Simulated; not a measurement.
# V_O (site 2) in ZrO2 (Pca2_1), charge +2

Aim: the structure, spin and electronic states of V_O (site 2) in ZrO2 (Pca2_1) with charge +2. The model is a cell of 96 host atoms with 1 O taken out.

Calculated with an electronic-structure code; plane-wave PAW DFT, PBEsol; relaxation and single points of a defect supercell at fixed charge in a uniform background.

## 1. Set-up

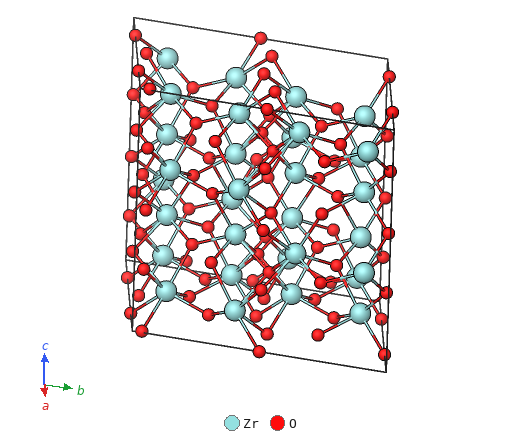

The starting structure, seen slightly off an axis (zirconium light teal, oxygen red). Bonds to atoms that aren't drawn are left out. Some periodic images of atoms are drawn too.

The cell holds 95 atoms: 32 Zr and 63 O. Its edges and angles: a = 10.514 Å, b = 11.386 Å, c = 10.141 Å, α = 90.0°, β = 90.0°, γ = 62.5°. It derives from ZrO2 (space group Pca2_1). Nearest the centre at fractional (0.269, 0.731, 0.500): Zr4 at 2.13 Å, Zr32 at 2.13 Å, Zr29 at 2.24 Å, Zr1 at 2.25 Å, O41 at 2.53 Å, O33 at 2.54 Å, O9 at 2.54 Å, O90 at 2.66 Å. The cell carries charge +2.

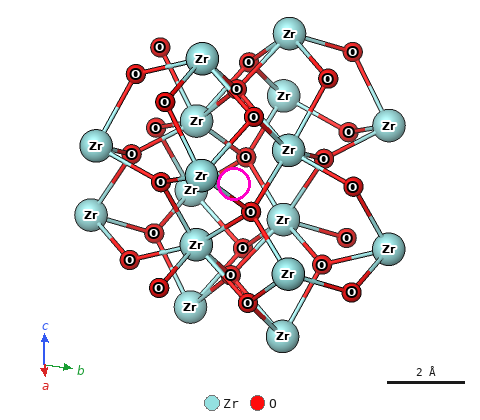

The atoms within 5 Å of the centre. A ring marks the centre wherever it is empty.

Known beforehand: the electronic dielectric constant, (5.41, 5.73, 5.43), and the static one, (22.67, 29.02, 27.41), from a response run on this crystal (DFPT, PBEsol) at that run's own cell.

The cell's shortest repeat is 10.1 Å.

## 2. Geometry, PBEsol

Each atom starts 0.05 Å or so off its site in a random direction. Forces are taken at one point at (¼, ¼, ¼). The cell holds 2 electrons fewer than the neutral one, with a uniform background that keeps it neutral on the whole.

Contents of qp2.relax/input.yaml:

```yaml
crystal:
  lattice:
    - [5.25687232, 0.0, 0.0]
    - [5.25687232, 10.1001496, 0.0]
    - [0.0, 0.0, 5.07055471]
  atoms:
    - { symbol: Zr, position: [0.16486166, 0.86641349, 0.74732522] }
    - { symbol: Zr, position: [0.66486166, 0.36641349, 0.74732522] }
    - { symbol: Zr, position: [0.39768863, 0.13358651, 0.74732522] }
    - { symbol: Zr, position: [0.89768863, 0.63358651, 0.74732522] }
    - { symbol: Zr, position: [0.33513834, 0.63358651, 0.24732522] }
    - { symbol: Zr, position: [0.83513834, 0.13358651, 0.24732522] }
    - { symbol: Zr, position: [0.10231137, 0.36641349, 0.24732522] }
    - { symbol: Zr, position: [0.60231137, 0.86641349, 0.24732522] }
    - { symbol: O, position: [0.500915, 0.73094175, 0.50007719] }
    - { symbol: O, position: [1.000915, 0.23094175, 0.50007719] }
    - { symbol: O, position: [0.40211746, 0.96502243, 0.60859858] }
    - { symbol: O, position: [0.90211746, 0.46502243, 0.60859858] }
    - { symbol: O, position: [0.33216231, 0.53497757, 0.60859858] }
    - { symbol: O, position: [0.83216231, 0.03497757, 0.60859858] }
    - { symbol: O, position: [0.4627985, 0.26905825, 0.50007719] }
    - { symbol: O, position: [0.9627985, 0.76905825, 0.50007719] }
    - { symbol: O, position: [0.16783769, 0.96502243, 0.10859858] }
    - { symbol: O, position: [0.66783769, 0.46502243, 0.10859858] }
    - { symbol: O, position: [-0.000915, 0.76905825, 7.719e-05] }
    - { symbol: O, position: [0.499085, 0.26905825, 7.719e-05] }
    - { symbol: O, position: [0.09788254, 0.53497757, 0.10859858] }
    - { symbol: O, position: [0.59788254, 0.03497757, 0.10859858] }
    - { symbol: O, position: [0.0372015, 0.23094175, 7.719e-05] }
    - { symbol: O, position: [0.5372015, 0.73094175, 7.719e-05] }
  supercell: [2, 1, 2]
  defects: [{ vacancy: 47 }]
total_charge: 2
basis:
  ecutwfc: 420
  xc_grid: 2
hamiltonian:
  xc: pbesol
  pseudopotentials: { kind: paw, paw: { folder: soft_1 }, xc_functional: pbe }
kpoints:
  mp_grid: { grid: [1, 1, 1], shift: [0.25, 0.25, 0.25] }
scf:
  occupations: { method: fixed }
  max_iter: 60
output:
  forces: true
  charged_corrections:
    epsilon: [5.41, 5.73, 5.43]
    static_epsilon: [22.67, 29.02, 27.41]
relax:
  f_tol: 0.02
  max_steps: 80
  random_displacement: { amplitude: 0.05, seed: 4619 }
checkpoint:
  write: "../qp2.relax.run"
  compress: false
  write_wavefunctions: true
  write_every: 100000
```

Started as:

```console
$ dft run input.yaml --threads 8 --pin off --max-ram 15073MiB --backend cpu --events-out ev --progress --plain --runs-dir out
```

Numbers of over 12 decimals in the logs are rounded to 6 here.

Output:

```text
[... repeated set-up lines and file paths are left out, and long positions are rounded to six places ...]
Engine: dft, aarch64-unknown-linux-gnu
Pseudopotentials: kind: paw
Pseudopotential: Zr, paw, valence charge 12, recommended cutoff 420 eV (normal), soft_1/Zr.paw
Pseudopotential: O, paw, valence charge 6, recommended cutoff 420 eV (normal), soft_1/O.paw
Functional definition: PBEsol
  exchange = pbesol_x
  correlation = pbesol_c
Crystal: 95 atoms, lattice volume = 1076.888 Å³
Basis set: ecut = 420 eV, 21045 PW (Γ), exchange–correlation on 144×160×144 points (8 copies of the dense FFT grid, shifted against one another)
Bands: 475, of which v1, the nominal top of the filled ones, is band 380 counted from 1 (379 counted from 0)
Symmetry: 1 space group operations
k-points: 1
Non-local potential: Zr, projectors of the file, l = 0: 3, l = 1: 2, l = 2: 2, l = 3: 1
Non-local potential: O, projectors of the file, l = 0: 2, l = 1: 2, l = 2: 1
PAW form: soft (Blöchl's): semilocal exchange-correlation on the pseudo side does not see the compensation charge
PAW frozen core: Zr, regenerated for the run's functional, and the local potential with it (the file was generated under x = pbe(κ = 0.804, μ = 0.219515), c = pbe(β = 0.066725))
PAW frozen core: O, regenerated for the run's functional, and the local potential with it (the file was generated under x = pbe(κ = 0.804, μ = 0.219515), c = pbe(β = 0.066725))
PAW one-centre angular grid: Zr, 590 points (default); XC on 64 Gauss nodes
PAW one-centre angular grid: O, 110 points (default); XC on 64 Gauss nodes
Initial density: superposition of atomic densities (chi_scale 0.1, normalization cell, long waves kept (reshape's long-wave potential 0.27 eV rms))
Initial wavefunctions: pseudopotential atomic-orbital guess
Functional: x = pbesol(κ = 0.804, μ = 0.123457), c = pbesol(β = 0.046)
SCF iter   1: F=—  HF=-167646.510835 eV  |F-HF|=—  |Δ(HF+E_count)|=         —  Δρ=5.51e-2  dr2=2.89e1  ethr=3.10e-3  ⟨swp⟩=4.0  Hψ=1445  notcnv=0  defer=93
preconditioner: auto → Resta (q_TF=auto, 2.574 Å⁻¹)  ε∞=4.2  [insulator: Δε(μ)=0.947 eV  Ē_g=16.722 eV  n_scr=320 (ndim 8)  ℏωp=29.9 eV  f_vac=0.000  ε∞_Penn≈4.2]
SCF iter   2: F=—  HF=-167643.606210 eV  |F-HF|=—  |Δ(HF+E_count)|=    2.90e0  Δρ=3.22e-2  dr2=8.79e0  ethr=3.10e-3  ⟨swp⟩=3.0  Hψ=760  notcnv=0  defer=93
SCF iter   3: F=—  HF=-167643.119881 eV  |F-HF|=—  |Δ(HF+E_count)|=   4.86e-1  Δρ=1.58e-2  dr2=2.80e0  ethr=1.16e-3  ⟨swp⟩=3.0  Hψ=737  notcnv=0  defer=93
SCF iter   4: F=—  HF=-167642.603522 eV  |F-HF|=—  |Δ(HF+E_count)|=   5.16e-1  Δρ=3.27e-3  dr2=8.75e-2  ethr=3.69e-4  ⟨swp⟩=2.0  Hψ=638  notcnv=0  defer=93
SCF iter   5: F=—  HF=-167642.651977 eV  |F-HF|=—  |Δ(HF+E_count)|=   4.85e-2  Δρ=1.98e-3  dr2=3.86e-2  ethr=1.15e-5  ⟨swp⟩=3.0  Hψ=728  notcnv=0  defer=93
SCF iter   6: F=—  HF=-167642.647265 eV  |F-HF|=—  |Δ(HF+E_count)|=   4.71e-3  Δρ=5.19e-4  dr2=2.51e-3  ethr=5.08e-6  ⟨swp⟩=2.0  Hψ=630  notcnv=0  defer=93
SCF iter   7: F=—  HF=-167642.649924 eV  |F-HF|=—  |Δ(HF+E_count)|=   2.66e-3  Δρ=1.78e-4  dr2=4.22e-4  ethr=3.31e-7  ⟨swp⟩=2.0  Hψ=608  notcnv=0  defer=93
SCF iter   8: F=—  HF=-167642.650069 eV  |F-HF|=—  |Δ(HF+E_count)|=   1.45e-4  Δρ=9.55e-5  dr2=8.36e-5  ethr=5.55e-8  ⟨swp⟩=2.0  Hψ=732  notcnv=0  defer=93
SCF iter   9: F=-167642.650064 eV  HF=-167642.650065 eV  |F-HF|=1.85e-6  |Δ(HF+E_count)|=   3.27e-6  Δρ=3.23e-5  dr2=9.58e-6  ethr=1.32e-9  ⟨swp⟩=2.0  Hψ=1493  notcnv=0
SCF 1 converged in 9 iterations: F = -167642.650064 eV  dr2 = 9.58e-6
  greatest PAW one-centre occupation: 0.996 electrons in one spin orbital (limit 2), on the Zr atom at site 24 (counted from 0), in its partial waves of l = 0
relax step   1: F+E_penalty+E_count = -167642.65006363 eV  Δ(F+E_penalty+E_count) = +0.000e0 eV  max|allowed force component| = 3.449e0 eV/Å  Δτ_max = 0.0000 Å  (9 SCF iters, dr2 threshold 1.00e-5 eV, accepted)
[... the SCF cycles and remarks between the steps are left out from here to the last step ...]
relax step   2: F+E_penalty+E_count = -167646.58064009 eV  Δ(F+E_penalty+E_count) = -3.931e0 eV  max|allowed force component| = 7.754e-1 eV/Å  Δτ_max = 0.1948 Å  (7 SCF iters, dr2 threshold 1.00e-4 eV, accepted)
relax step   3: F+E_penalty+E_count = -167647.24848736 eV  Δ(F+E_penalty+E_count) = -6.678e-1 eV  max|allowed force component| = 2.323e-1 eV/Å  Δτ_max = 0.2000 Å  (7 SCF iters, dr2 threshold 3.76e-5 eV, accepted)
relax step   4: F+E_penalty+E_count = -167647.31018978 eV  Δ(F+E_penalty+E_count) = -6.170e-2 eV  max|allowed force component| = 1.767e-1 eV/Å  Δτ_max = 0.2000 Å  (7 SCF iters, dr2 threshold 3.37e-6 eV, accepted)
relax step   5: F+E_penalty+E_count = -167647.31712824 eV  Δ(F+E_penalty+E_count) = -6.938e-3 eV  max|allowed force component| = 7.006e-2 eV/Å  Δτ_max = 0.0219 Å  (6 SCF iters, dr2 threshold 2.80e-6 eV, accepted)
relax step   6: F+E_penalty+E_count = -167647.31788806 eV  Δ(F+E_penalty+E_count) = -7.598e-4 eV  max|allowed force component| = 6.183e-3 eV/Å  Δτ_max = 0.0074 Å  (5 SCF iters, dr2 threshold 7.72e-7 eV, accepted)
iter 1 solved again at ethr=2.16e-11 eV; its pass at ethr=3.10e-3 eV (dr2=1.64e-7 eV) is discarded
SCF iter   1: F=—  HF=-167647.318138 eV  |F-HF|=—  |Δ(HF+E_count)|=         —  Δρ=4.07e-6  dr2=1.64e-7  ethr=2.16e-11  ⟨swp⟩=1.0  Hψ=1155  notcnv=0  defer=91
SCF iter   2: F=—  HF=-167647.317888 eV  |F-HF|=—  |Δ(HF+E_count)|=   2.50e-4  Δρ=2.14e-6  dr2=5.16e-8  ethr=1.32e-11  ⟨swp⟩=2.0  Hψ=1591  notcnv=0
SCF iter   3: F=-167647.317888 eV  HF=-167647.317888 eV  |F-HF|=4.71e-9  |Δ(HF+E_count)|=   1.04e-8  Δρ=1.23e-6  dr2=1.95e-8  ethr=6.79e-12  ⟨swp⟩=2.0  Hψ=1062  notcnv=0
SCF 7 converged in 3 iterations: F = -167647.317888 eV  dr2 = 1.95e-8
relax step   7: F+E_penalty+E_count = -167647.31788811 eV  Δ(F+E_penalty+E_count) = -5.122e-8 eV  max|allowed force component| = 6.158e-3 eV/Å  Δτ_max = 0.0000 Å  (3 SCF iters, accepted)
NSCF: frozen V_eff on 1 k-points
the band table was solved once a step of the walk had ended and its energy, with any forces and stress, was formed, with the checks that follow a solve (1924 applications of the Hamiltonian). They found nothing against the state; [...]
SCF converged after 3 iterations
Free energy (F): -167647.317888 eV
Harris-Foulkes:  -167647.317888 eV  (|F-HF|=4.71e-9)
Internal energy: -167647.317888 eV  (E = F + TS)
E sigma→0 (E₀):  -167647.317888 eV
Fermi energy:    10.958378 eV
--- Per-component energies (eV) ---
  E_band       = -2511.005453
  E_kinetic    = 20748.139329
  E_local      = -37182.346974  (includes V_loc(G=0)·N_el)
  E_nonlocal   = 5661.661463
  E_hartree    = 12807.447717
  E_xc         = -9411.250139
  E_vxc        = -11604.718465  (∫ρ·V_xc dr)
  E_paw        = -102977.079492  (= ΣΔE_a)
  E_vpaw       = -5748.681313  (= ΣTr[D̂ρ^β])
  E_aug_tail   = 0.048062  (compensation charges beyond the density's cutoff)
  E_ewald      = -57301.464065
  E_core_change = 7.526210  (= ΣΔE_core)
  E_smearing   = -0.000000  (= −TS)
  E_closure    = -0.000000  (closes the sum)
  E_deformation_potential = 42.166351  (in the stress; not in F)
  Σ components = -167647.317888   (vs F -167647.317888, Δ=0.00e0)
--- Forces (eV/Å), atoms counted from 1 ---
  atom   1  Zr     0.00198249     0.00193228    -0.00038662
  atom   2  Zr    -0.00061983     0.00139198    -0.00116365
  [... 1 atom left out ...]
  atom   4  Zr     0.00111273    -0.00332863     0.00075777
  [... 4 atoms left out ...]
  atom   9  O     -0.00219698     0.00203173     0.00060407
  [... 19 atoms left out ...]
  atom  29  Zr    -0.00183412    -0.00498432    -0.00042933
  [... 2 atoms left out ...]
  atom  32  Zr     0.00274483    -0.00111273    -0.00249006
  atom  33  O     -0.00202000     0.00084410     0.00181300
  [... 7 atoms left out ...]
  atom  41  O     -0.00108389    -0.00088208    -0.00298069
  [... 1 atom left out ...]
  atom  43  O      0.00003496     0.00085315     0.00091701
  [... 46 atoms left out ...]
  atom  90  O      0.00095460     0.00107515     0.00122488
  [... 1 atom left out ...]
  atom  92  O     -0.00055624     0.00013301    -0.00170924
  [... 3 atoms left out ...]
  max |Σ_I F_I| component: 8.70e-5 eV/Å
--- Charged-cell corrections in eV (Makov–Payne, q = +2.000 e, ε = [22.670, 29.020, 27.410]) ---
  F (periodic)     = -167647.317888  (uncorrected; the corrections below are reported, never added to it)
  E_corr1          = +0.306279  (monopole, q²α_M/2ε̄L, of the cell on which ε is isotropic)
  F Makov-Payne    = -167647.011609  (F + E_corr1; no measured alignment; for a localised charge, not one spread in a band: unchecked)
  no potential alignment in this run, which stands beside a crystal: run the host's input off dft write-host-input, and read the two finished runs by dft place-levels (neither reads a slab, a wire or a sheet, whose cell leaves a vacuum)
--- Band table (eV) ---
  k-point 0: bands = ["-36.4826", "-36.3858", "-36.3813", "-36.3638", [... 467 left out ...] "17.8482", "17.8644", "17.8971", "17.9483"]
--- Relaxed structure (7 steps of the walk, 7 accepted, 0 SCFs on fresh bases) ---
  F+E_penalty+E_count = -167647.31788811 eV   max|allowed force component| = 6.158e-3 eV/Å
  atoms:
    - { symbol: Zr, position: [0.069919, 0.879216, 0.374607] }
    - { symbol: Zr, position: [0.332026, 0.369002, 0.371830] }
    [... 1 atom left out ...]
    - { symbol: Zr, position: [0.464362, 0.625302, 0.368844] }
    [... 4 atoms left out ...]
    - { symbol: O, position: [0.250623, 0.729919, 0.275723] }
    [... 19 atoms left out ...]
    - { symbol: Zr, position: [0.164867, 0.622146, 0.638888] }
    [... 2 atoms left out ...]
    - { symbol: Zr, position: [0.309729, 0.893575, 0.653381] }
    - { symbol: O, position: [0.251413, 0.735717, 0.735129] }
    [... 7 atoms left out ...]
    - { symbol: O, position: [0.106178, 0.950091, 0.554743] }
    [... 1 atom left out ...]
    - { symbol: O, position: [0.020585, 0.758399, 0.503607] }
    [... 46 atoms left out ...]
    - { symbol: O, position: [0.488901, 0.770597, 0.503008] }
    [... 1 atom left out ...]
    - { symbol: O, position: [0.550702, 0.534020, 0.548584] }
    [... 3 atoms left out ...]
```

Run time: 100 s. Hardware: 8 threads of Arm Neoverse V2, shared host; peak memory 3 GiB.

The steps of the relaxation:

```tsv
step	energy less that of the first step (eV)	largest force component (eV/Å)
1	0.0000	3.4488
2	-3.9306	0.7754
3	-4.5984	0.2323
4	-4.6601	0.1767
5	-4.6671	0.0701
6	-4.6678	0.0062
7	-4.6678	0.0062
```

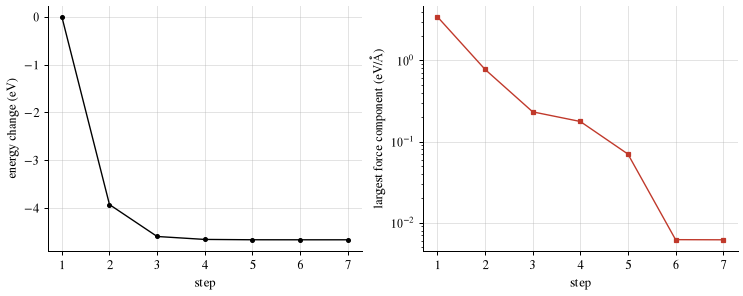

Energy and largest force along the relaxation.

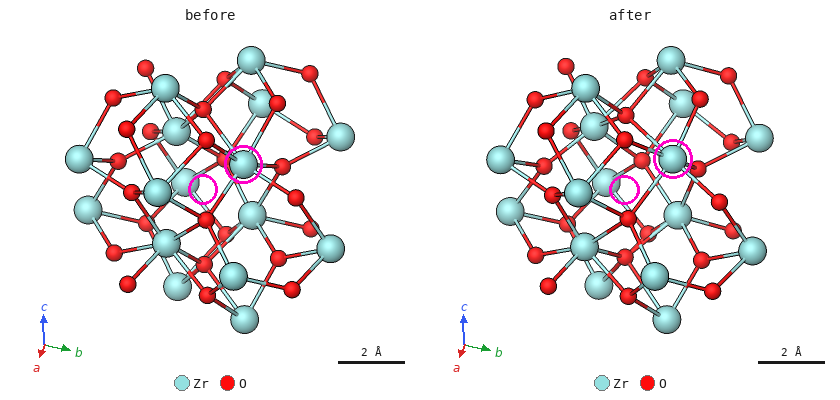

Before and after: the atoms that start within 5 Å of the centre. Zr32, which moves most, is ringed if it is among them. A ring with no atom in it marks the empty centre.

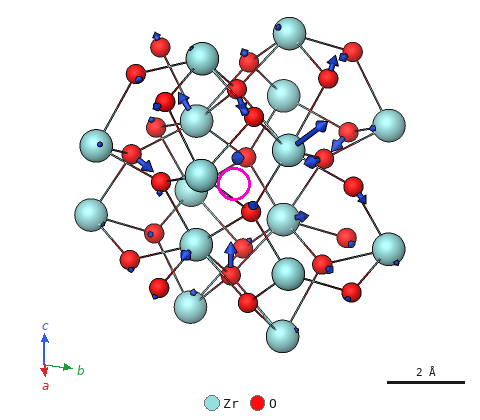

Displacements in the relaxation from the typed sites near the centre, exaggerated, the mean shift taken out; the longest in the cell stands for 0.47 Å. A ring marks the centre wherever it is empty.

The atoms that moved most (Å, from the sites as typed, ahead of the random displacement, the mean shift of all atoms taken out):

```tsv
atom	dx	dy	dz	length
Zr32	0.233	0.278	0.299	0.470
O38	-0.206	-0.182	-0.237	0.363
O9	-0.004	-0.007	0.258	0.258
O41	0.155	-0.147	0.002	0.214
Zr29	-0.089	-0.112	0.152	0.209
O42	0.080	0.154	-0.102	0.201
O43	0.165	-0.104	0.034	0.198
O93	0.107	-0.120	-0.114	0.197
```

The largest force component ends at 0.0062 eV/Å, within the tolerance of 0.02 eV/Å. The energy fell by 4.67 eV, counted from the randomly displaced start.

The atoms nearest to the centre after the run:

```tsv
atom	distance (Å)
Zr4	2.273
O9	2.283
O41	2.349
Zr1	2.361
O33	2.390
Zr29	2.440
O43	2.479
O90	2.556
Zr32	2.603
```

[end of part 1 of 2]

[Logs are printed without paths, hosts, clocks, repeated set-up lines and the standing remarks that a program may print on its own settings, such as how far it seeks lower states.]

[Hosts, paths, dates, database ids (printed as entryN), source tags and the programs' standing remarks are cut or masked in the printed files.]

[A defect's name tells the site on which it was built; relaxed atoms can leave that site.]

[For some hosts the program warned that the k-mesh of the response run may be too coarse for force constants and the static dielectric constant; such warnings are not shown here.]
